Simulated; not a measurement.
# Single-point calculation of HfSn₃₁O₃₂ (part 1 of 2)

- system: HfSn₃₁O₃₂ (defect cell, 64 atoms in the cell)
- method: DFT PBE, scalar-relativistic, plane waves, PAW, spin-polarised

The structure derives from an entry of the Crystallography Open Database.

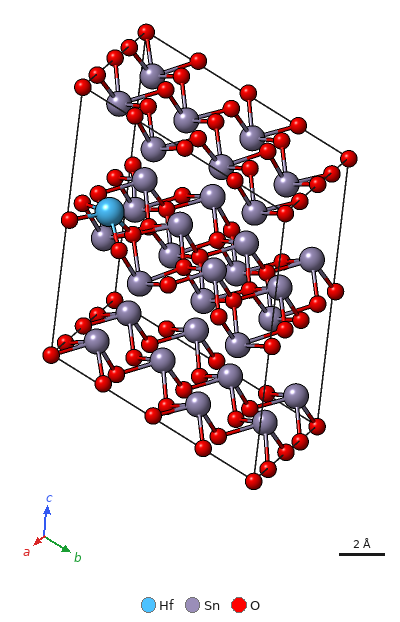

The structure as given in the input (ball-and-stick view of the cell of the calculation, seen slightly off an axis). An atom can appear more than once, as a periodic image.

**The input**
```yaml
crystal:
  lattice:
    - [-7.5972, -7.5972, 0.0]
    - [7.5972, -7.5972, 0.0]
    - [0.0, 7.5972, 9.6816]
  atoms:
    - { symbol: Hf, position: [0.9179612836, 0.1703778615, 0.5941016547], spin: 0.2 }
    - { symbol: Sn, position: [0.9319521367, 0.1845048398, 0.1206190899] }
    - { symbol: Sn, position: [0.6783507731, 0.4380045209, 0.6243225015] }
    - { symbol: Sn, position: [0.9324529039, 0.6856284952, 0.122050711] }
    - { symbol: Sn, position: [0.4400127133, 0.1887248322, 0.6242968617] }
    - { symbol: Sn, position: [0.6881395837, 0.43450235, 0.1175232491] }
    - { symbol: Sn, position: [0.9393090739, 0.6872780132, 0.6246842301] }
    - { symbol: Sn, position: [0.4353600087, 0.1856847938, 0.1245730461] }
    - { symbol: Sn, position: [0.69326997, 0.9391457017, 0.1245196298] }
    - { symbol: Sn, position: [0.1895815545, 0.4451416361, 0.6311273022] }
    - { symbol: Sn, position: [0.4357475137, 0.6870916583, 0.125943249] }
    - { symbol: Sn, position: [0.6798780461, 0.930278152, 0.621980794] }
    - { symbol: Sn, position: [0.1923596857, 0.4417211187, 0.131646535] }
    - { symbol: Sn, position: [0.4431294108, 0.6900364832, 0.6248727067] }
    - { symbol: Sn, position: [0.1865048782, 0.9358255599, 0.1182087482] }
    - { symbol: Sn, position: [0.1910163396, 0.9359893511, 0.6286475269] }
    - { symbol: Sn, position: [0.8125153975, 0.320310816, 0.3761005569] }
    - { symbol: Sn, position: [0.5504353601, 0.0615572224, 0.3697137571] }
    - { symbol: Sn, position: [0.8217137892, 0.3133150911, 0.876324839] }
    - { symbol: Sn, position: [0.5584891979, 0.0612074775, 0.8734935983] }
    - { symbol: Sn, position: [0.813653654, 0.809904208, 0.8720249988] }
    - { symbol: Sn, position: [0.3053412357, 0.3173396554, 0.3758742089] }
    - { symbol: Sn, position: [0.5588453635, 0.5662209764, 0.875323217] }
    - { symbol: Sn, position: [0.809611682, 0.8037096805, 0.373930768] }
    - { symbol: Sn, position: [0.0720143316, 0.0643260017, 0.3797199111] }
    - { symbol: Sn, position: [0.3156199145, 0.3154011736, 0.8816536078] }
    - { symbol: Sn, position: [0.5636613633, 0.5576314252, 0.3724916902] }
    - { symbol: Sn, position: [0.0643287634, 0.0700186708, 0.8787638421] }
    - { symbol: Sn, position: [0.3202880371, 0.8125185363, 0.8778083084] }
    - { symbol: Sn, position: [0.0642855668, 0.562746173, 0.8800599965] }
    - { symbol: Sn, position: [0.3091742998, 0.8125928288, 0.3742322356] }
    - { symbol: Sn, position: [0.0697174807, 0.5646636505, 0.377572065] }
    - { symbol: O, position: [-0.0001874842, 0.0007322499, -0.0030944406] }
    - { symbol: O, position: [0.0045088909, 0.0129611243, 0.507600466], spin: 0.2 }
    - { symbol: O, position: [-7.0787e-06, 0.5003381055, 0.4947491589] }
    - { symbol: O, position: [0.5043419359, 0.0035508034, 0.0055531069] }
    - { symbol: O, position: [0.7493476048, 0.2452047776, 0.5111131787], spin: 0.2 }
    - { symbol: O, position: [0.0052910375, 0.5043390887, 0.0085104151] }
    - { symbol: O, position: [0.4997137145, -0.000872617, 0.4957731478] }
    - { symbol: O, position: [0.7465473485, 0.2450785954, -0.0117514201] }
    - { symbol: O, position: [0.4978686443, 0.4991974059, 0.4953664474] }
    - { symbol: O, position: [0.747625524, 0.7473832805, -0.0062308244] }
    - { symbol: O, position: [0.2474979642, 0.2551654495, 0.5068888341] }
    - { symbol: O, position: [0.5001542918, 0.4993714866, 0.000356771] }
    - { symbol: O, position: [0.7497292079, 0.7441411739, 0.5004038619] }
    - { symbol: O, position: [0.2517105615, 0.2522571147, 0.0031425868] }
    - { symbol: O, position: [0.246635629, 0.7463381416, -0.0058615] }
    - { symbol: O, position: [0.2545242846, 0.7531872382, 0.506424071] }
    - { symbol: O, position: [0.7446294998, -0.0064979851, -0.0132586302] }
    - { symbol: O, position: [-0.0094409536, 0.2533834436, 0.5047562159], spin: 0.2 }
    - { symbol: O, position: [0.7648754779, 0.0004327436, 0.5153209123], spin: 0.2 }
    - { symbol: O, position: [0.007429482, 0.257812032, 0.012508121] }
    - { symbol: O, position: [0.7561245418, 0.4985444584, 0.5099761562] }
    - { symbol: O, position: [0.0026029666, 0.7513379816, 0.0031907738] }
    - { symbol: O, position: [0.2439927685, -0.0051035144, -0.01244357] }
    - { symbol: O, position: [0.4875615685, 0.2456749337, 0.4867919659] }
    - { symbol: O, position: [0.7446811215, 0.4921816626, -0.015007617] }
    - { symbol: O, position: [-0.0018193999, 0.7501571654, 0.4930857925] }
    - { symbol: O, position: [0.2559006492, 0.0037785785, 0.5084072735] }
    - { symbol: O, position: [0.5021028509, 0.252866293, 0.0044901016] }
    - { symbol: O, position: [0.2588596397, 0.5086125083, 0.5137540915] }
    - { symbol: O, position: [0.5070508675, 0.7564662743, 0.0131464928] }
    - { symbol: O, position: [0.2490315721, 0.4984906056, -0.0017746762] }
    - { symbol: O, position: [0.4938496402, 0.7444054536, 0.4872617412] }
magnetization:
  spin_polarized: true
basis:
  ecutwfc: 420
  fft_grid_basis: typed
kpoints:
  mp_grid: { grid: [1, 1, 1] }
hamiltonian:
  xc: pbe
  pseudopotentials: { kind: paw }
scf:
  occupations: { method: gaussian, width: 0.05 }
output:
  forces: true
  stress: false
  eigenvalues: true
  bader: true
  write_density: true
  volumetric_format: npy
  populations: true
```

Command:
```bash
dft run input.yaml --threads 8 --pin off --max-ram 16384MiB --backend cpu --events-out ev --progress --plain --runs-dir out
```

**Log**
```
Engine: dft, aarch64-unknown-linux-gnu
Pseudopotentials: kind: paw
Pseudopotential: Hf, paw, valence charge 26, recommended cutoff 420 eV (normal), Hf.paw
Pseudopotential: Sn, paw, valence charge 14, recommended cutoff 420 eV (normal), Sn.paw
Pseudopotential: O, paw, valence charge 6, recommended cutoff 420 eV (normal), O.paw
Functional definition: PBE
  parameter kappa = 0.804
  parameter beta = 0.06672455060314922
  exchange = pbe_x(kappa = kappa, mu = beta*pi^2/3)
  correlation = pbe_c(beta = beta)
Crystal: 64 atoms, lattice volume = 1117.594 Å³
Basis set: ecut = 420 eV, 21881 PW (Γ), exchange–correlation on 144×144×180 points (8 copies of the dense FFT grid, shifted against one another)
Bands: 392, of which v1, the nominal top of the filled ones, is band 326 counted from 1 (325 counted from 0)
Symmetry: 1 space group operations
Space group: P1 (ITA 1), of the structure as read, at distance tolerance 1.0e-4 Å
Magnetic group: BNS 1.1 (UNI 1), of the structure as read, at distance tolerance 1.0e-4 Å
k-points: 1
Non-local potential: Hf, projectors of the file, l = 0: 3, l = 1: 2, l = 2: 2, l = 3: 3
Non-local potential: Sn, projectors of the file, l = 0: 2, l = 1: 2, l = 2: 2, l = 3: 2
Non-local potential: O, projectors of the file, l = 0: 2, l = 1: 2, l = 2: 1
PAW form: soft (Blöchl's): semilocal exchange-correlation on the pseudo side does not see the compensation charge
PAW one-centre angular grid: Hf, 590 points (default); XC on 64 Gauss nodes
PAW one-centre angular grid: Sn, 590 points (default); XC on 64 Gauss nodes
PAW one-centre angular grid: O, 110 points (default); XC on 64 Gauss nodes
Initial density: superposition of atomic densities (chi_scale 0.1, normalization cell, long waves kept (reshape's long-wave potential 0.42 eV rms))
Starting moments: Σ|m| = 1 μB on 5 of 64 sites
Initial wavefunctions: pseudopotential atomic-orbital guess
Functional: x = pbe(κ = 0.804, μ = 0.2195149727645171), c = pbe(β = 0.06672455060314922)
SCF iter   1: F=—  HF=-220644.000432 eV  |F-HF|=—  |Δ(HF+E_count)|=         —  Δρ=3.20e-2 (↑3.20e-2 ↓3.13e-2)  dr2=1.01e2  dr2_m=1.24e-1  M=0.112 μB ∫|m|=0.177 μB  β_m=0.30  ethr=3.10e-3  ⟨swp⟩=5.0  Hψ=2849  notcnv=0  defer=62
Mixer restart at iter 1: flushing history
preconditioner: auto → Resta (q_TF=auto, 2.494 Å⁻¹)  ε∞=3.4  [insulator: Δε(μ)=0.069 eV  Ē_g=18.141 eV  σ=0.050 eV  W_gap=0.67  n_scr=290 (ndim 8)  ℏωp=28.2 eV  f_vac=0.000  D(μ)=24.47/eV (n_scr^D=146)  ε∞_Penn≈3.4]
spin=Collinear: Resta preconditioning applied to the charge; magnetization (m = ρ↑ − ρ↓) channel mixes plain (no charge-response kernel on spin).
SCF iter   2: F=—  HF=-220632.440247 eV  |F-HF|=—  |Δ(HF+E_count)|=    1.16e1  Δρ=1.64e-2 (↑1.64e-2 ↓1.63e-2)  dr2=1.71e1  dr2_m=6.61e-2  M=0.000 μB ∫|m|=0.097 μB  β_m=0.38  ethr=3.10e-3  ⟨swp⟩=3.0  Hψ=1572  notcnv=0  defer=122
SCF iter   3: F=—  HF=-220630.951038 eV  |F-HF|=—  |Δ(HF+E_count)|=    1.49e0  Δρ=9.30e-3 (↑8.55e-3 ↓9.30e-3)  dr2=4.57e0  dr2_m=2.02e-2  M=0.000 μB ∫|m|=0.062 μB  β_m=0.52  ethr=2.62e-3  ⟨swp⟩=3.0  Hψ=1204  notcnv=0  defer=112
SCF iter   4: F=—  HF=-220632.823756 eV  |F-HF|=—  |Δ(HF+E_count)|=    1.87e0  Δρ=3.32e-3 (↑3.32e-3 ↓3.29e-3)  dr2=5.27e-1  dr2_m=1.01e-3  M=0.000 μB ∫|m|=0.023 μB  β_m=0.59  ethr=7.01e-4  ⟨swp⟩=4.0  Hψ=1476  notcnv=0  defer=112
SCF iter   5: F=—  HF=-220632.993389 eV  |F-HF|=—  |Δ(HF+E_count)|=   1.70e-1  Δρ=1.77e-3 (↑1.77e-3 ↓1.74e-3)  dr2=1.64e-1  dr2_m=1.91e-5  M=0.000 μB ∫|m|=0.008 μB  β_m=0.65  ethr=8.09e-5  ⟨swp⟩=2.0  Hψ=1574  notcnv=0  defer=112
SCF iter   6: F=—  HF=-220632.998330 eV  |F-HF|=—  |Δ(HF+E_count)|=   4.94e-3  Δρ=1.03e-3 (↑1.03e-3 ↓1.03e-3)  dr2=5.62e-2  dr2_m=1.42e-6  M=0.000 μB ∫|m|=0.003 μB  β_m=0.61  ethr=2.52e-5  ⟨swp⟩=2.0  Hψ=1124  notcnv=0  defer=112
SCF iter   7: F=—  HF=-220632.994722 eV  |F-HF|=—  |Δ(HF+E_count)|=   3.61e-3  Δρ=2.33e-4 (↑2.23e-4 ↓2.33e-4)  dr2=2.44e-3  dr2_m=1.40e-6  M=0.000 μB ∫|m|=0.001 μB  β_m=0.71  ethr=8.62e-6  ⟨swp⟩=2.0  Hψ=1432  notcnv=0  defer=112
SCF iter   8: F=—  HF=-220632.999465 eV  |F-HF|=—  |Δ(HF+E_count)|=   4.74e-3  Δρ=1.43e-4 (↑1.41e-4 ↓1.43e-4)  dr2=1.03e-3  dr2_m=1.31e-7  M=0.000 μB ∫|m|=0.001 μB  β_m=0.72  ethr=3.74e-7  ⟨swp⟩=2.0  Hψ=1436  notcnv=0  defer=112
SCF iter   9: F=—  HF=-220633.000186 eV  |F-HF|=—  |Δ(HF+E_count)|=   7.21e-4  Δρ=7.62e-5 (↑7.62e-5 ↓7.61e-5)  dr2=2.41e-4  dr2_m=2.69e-9  M=0.000 μB ∫|m|=0.000 μB  β_m=0.67  ethr=1.58e-7  ⟨swp⟩=2.0  Hψ=1434  notcnv=0  defer=112
SCF iter  10: F=—  HF=-220633.000252 eV  |F-HF|=—  |Δ(HF+E_count)|=   6.62e-5  Δρ=3.26e-5 (↑3.26e-5 ↓3.21e-5)  dr2=5.00e-5  dr2_m=7.62e-9  M=0.000 μB ∫|m|=0.000 μB  β_m=0.65  ethr=3.69e-8  ⟨swp⟩=2.0  Hψ=1436  notcnv=0  defer=112
SCF iter  11: F=—  HF=-220633.000275 eV  |F-HF|=—  |Δ(HF+E_count)|=   2.22e-5  Δρ=1.26e-5 (↑1.26e-5 ↓1.26e-5)  dr2=7.63e-6  dr2_m=1.60e-9  M=0.000 μB ∫|m|=0.000 μB  β_m=0.67  ethr=7.67e-9  ⟨swp⟩=2.0  Hψ=1434  notcnv=0  defer=112
SCF iter  12: F=—  HF=-220633.000281 eV  |F-HF|=—  |Δ(HF+E_count)|=   6.02e-6  Δρ=7.27e-6 (↑7.27e-6 ↓7.07e-6)  dr2=2.30e-6  dr2_m=2.44e-10  M=0.000 μB ∫|m|=0.000 μB  β_m=0.67  ethr=1.17e-9  ⟨swp⟩=2.0  Hψ=1436  notcnv=0  defer=112
SCF iter  13: F=—  HF=-220633.000283 eV  |F-HF|=—  |Δ(HF+E_count)|=   1.91e-6  Δρ=3.09e-6 (↑3.07e-6 ↓3.09e-6)  dr2=3.90e-7  dr2_m=1.60e-10  M=0.000 μB ∫|m|=0.000 μB  β_m=0.63  ethr=3.52e-10  ⟨swp⟩=2.0  Hψ=1436  notcnv=0  defer=112
SCF iter  14: F=—  HF=-220633.000283 eV  |F-HF|=—  |Δ(HF+E_count)|=   9.76e-8  Δρ=1.12e-6 (↑1.08e-6 ↓1.12e-6)  dr2=5.28e-8  dr2_m=3.82e-11  M=0.000 μB ∫|m|=0.000 μB  β_m=0.72  ethr=5.98e-11  ⟨swp⟩=2.0  Hψ=1434  notcnv=0  defer=112
SCF iter  15: F=-220633.000283 eV  HF=-220633.000283 eV  |F-HF|=7.10e-9  |Δ(HF+E_count)|=   4.98e-8  Δρ=7.29e-7 (↑7.29e-7 ↓7.05e-7)  dr2=2.46e-8  dr2_m=4.74e-12  M=0.000 μB ∫|m|=0.000 μB  ethr=8.09e-12  ⟨swp⟩=11.0  Hψ=4466  notcnv=0
SCF 1 converged in 15 iterations: F = -220633.000283 eV  dr2 = 2.46e-8
  greatest PAW one-centre occupation: 0.999 electrons in one spin orbital (limit 2), on the Hf atom at site 0 (counted from 0), in its partial waves of l = 0
```

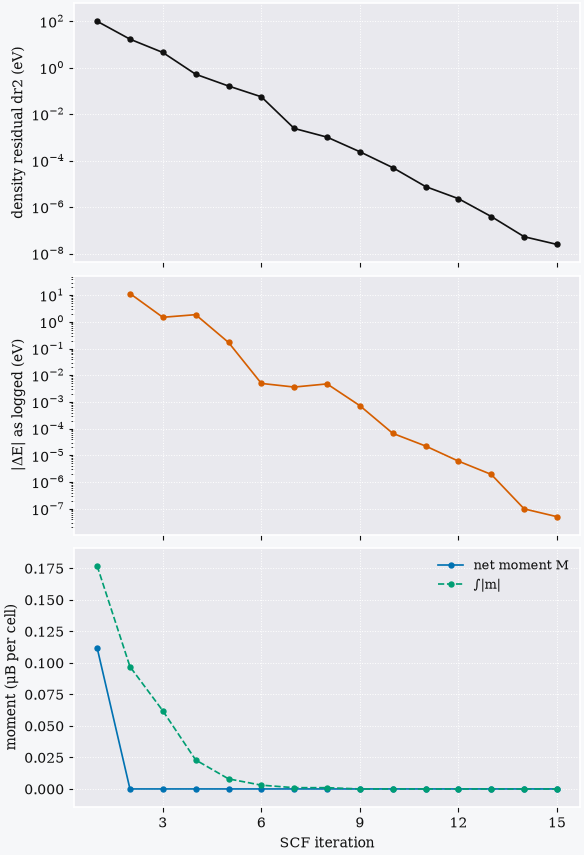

Convergence of the self-consistent field: density residual dr2, size of the energy change and magnetic moment against the SCF iteration. The residual falls at every step. The net moment goes from 0.1 to 0.0 μB per cell, and ∫|m| falls to zero.

```
iteration 15: the least curvature of the free energy that was read at this close is 0.418 (0.585 in the run's own bands): not negative
WARN: the starting moments were not kept: the SCF closed with an absolute magnetisation of 1.3e-5 μB, where they sum to 1 μB in size (5 sites). That is at most 0.1 of that sum. Measured as dr2_m measures the in/out step, that magnetisation stands 2.0e-12 eV from none, at or under the dr2_threshold of 1.0e-7 eV: it is no larger than a step whose dr2_m would equal this threshold. The system may hold no moment; this SCF shows only that its start led to no more than that. To try another start: raise the starting moments (crystal.atoms[].spin, magnetization.per_species, magnetization.initial_magnetization, or on a non-collinear deck that types none of these the spinor_matrix: blocks that start its atoms; where the total moment is fixed, keep their sum and leave initial_magnetization as it is; typed ones take the place of any that the run laid by itself, positive ones on a crystal's lanthanoids without a Hubbard term where scf.initial_density.shell_occupations: [] is typed) or, if the notice of its spin-set hold's release reads "site moments contracting" or "site moments show no strong build", lengthen the hold (scf.mixing.spin_hold: { on: { confirm: 4 } }). Each may lead to a state that holds a moment. A second SCF, from the converged charge density, with the starting moments and any scf.initial_density.shell_occupations laid on it anew, would have followed, and was not run: the deck does not ask for one (magnetization.retry_lost_moments is false, the default). To let it run, set magnetization.retry_lost_moments: true and run the deck again, where that key's refused combinations let it; where memory then withholds it, that run's warning says so.
SCF converged after 15 iterations
Magnetization: 0.0000 μB (326.0000 up, 326.0000 down)
Absolute magnetization: 0.0000 μB (∫|ρ↑−ρ↓|, with the PAW one-centre terms)
Spin contamination: 0.0000 ħ² per cell (⟨S²⟩ above its minimum at these occupations)
Per-site moments (μB) at R_I (Å): [(1.836237151819996e-7, 0.8292654601432459), (1.0938361361839116e-9, 0.9135646899206556), (8.779918831862816e-10, 0.9156412013120674), (8.159191792859408e-9, 0.9165754155821242), (-1.0419654364500158e-8, 0.9185220161220548), (2.2357870760619805e-9, 0.9169364364624382), (-8.343656010372866e-9, 0.9184308636717785), (8.763211277894611e-10, 0.9195518681400202), (3.0613684435013003e-9, 0.9215634109963172), (6.267776621933405e-9, 0.9134922676748274), (4.757526751631776e-9, 0.913210918795084), (2.810205084338361e-9, 0.9175787102103655), (-5.2406795711531565e-9, 0.9158263180617087), (7.394442577779178e-9, 0.91295923601892), (-1.1467257128207302e-10, 0.9173211198390551), (1.4132403476147828e-8, 0.913329171488906), (1.3968937207824802e-8, 0.9098947487296118), (3.2542080865991553e-9, 0.90375399280526), (-3.81010790574333e-8, 0.9120963809126796), (8.388092175274632e-9, 0.9152358008649993), (1.220830617929402e-8, 0.9146829833626817), (-2.3019700395347145e-9, 0.9106366250720581), (1.0863166336499748e-8, 0.9195173444427542), (1.8382519784111024e-10, 0.897023668254159), (5.7366679347674405e-9, 0.9066176355015187), (-1.3875319189122088e-8, 0.9104751869705454), (-3.602392460956568e-9, 0.9170599150179604), (-2.496936931257593e-8, 0.909114904233782), (1.423238861803986e-8, 0.9216159786888042), (-4.2748189838729825e-8, 0.9113586323157274), (-6.666089210773785e-9, 0.9120471826308539), (-3.795533075295813e-9, 0.9160406255584238), (-1.0585626357752053e-8, 0.9199087495902053), (-2.8793106828883916e-7, 0.8403994347077491), (5.077635247890364e-8, 0.9128413576008669), (7.410982527095284e-8, 0.9195518681400202), (-3.277596972877173e-7, 0.8324744395030346), (2.799840284779816e-8, 0.9165754155821242), (4.940474122802097e-8, 0.90375399280526), (-8.466399404253192e-8, 0.916795700318042), (3.44571667969478e-8, 0.9163852765816171), (4.546793709784108e-8, 0.9195173444427542), (2.510079310216874e-8, 0.9066176355015187), (1.8638142641790173e-9, 0.9151903608948613), (3.3426860216510264e-8, 0.9184308636717785), (6.234406975262717e-8, 0.9152400006338909), (-6.6451885012332e-8, 0.9113586323157274), (1.1992765602517494e-8, 0.913329171488906), (6.652068735280872e-8, 0.9146829833626817), (-3.062769012463184e-7, 0.8471358507724466), (-2.6689291281003916e-7, 0.8292654601432459), (4.5621608443721555e-8, 0.9135646899206556), (5.2104387830396276e-8, 0.9098947487296118), (-6.323995846121613e-8, 0.9173211198390551), (-1.3189539969330184e-8, 0.909114904233782), (6.227669952763218e-8, 0.9043892258412528), (-8.096718441682884e-8, 0.9120963809126796), (4.564646560488236e-8, 0.897023668254159), (3.893387375903122e-8, 0.9185220161220548), (1.4425904129096191e-8, 0.9169364364624382), (2.2686833946458174e-8, 0.91295923601892), (6.474555367404879e-8, 0.913210918795084), (6.777201702829887e-8, 0.9104751869705454), (3.2584859991677265e-8, 0.9120471826308539)]
Free energy (F): -220633.000283 eV
Harris-Foulkes:  -220633.000283 eV  (|F-HF|=7.10e-9)
Internal energy: -220632.999742 eV  (E = F + TS)
E sigma→0 (E₀):  -220633.000012 eV
Entropy (-TS):   -0.000541 eV (-0.008 meV/atom)
Fermi energy:    10.095532 eV
```

Timing: the run behind this (64 atoms in its input) needed 2.4 min (wall time) on 8 threads of Arm Neoverse V1, with a peak memory of 2.7 GiB. The host was shared, and the program was a development build.
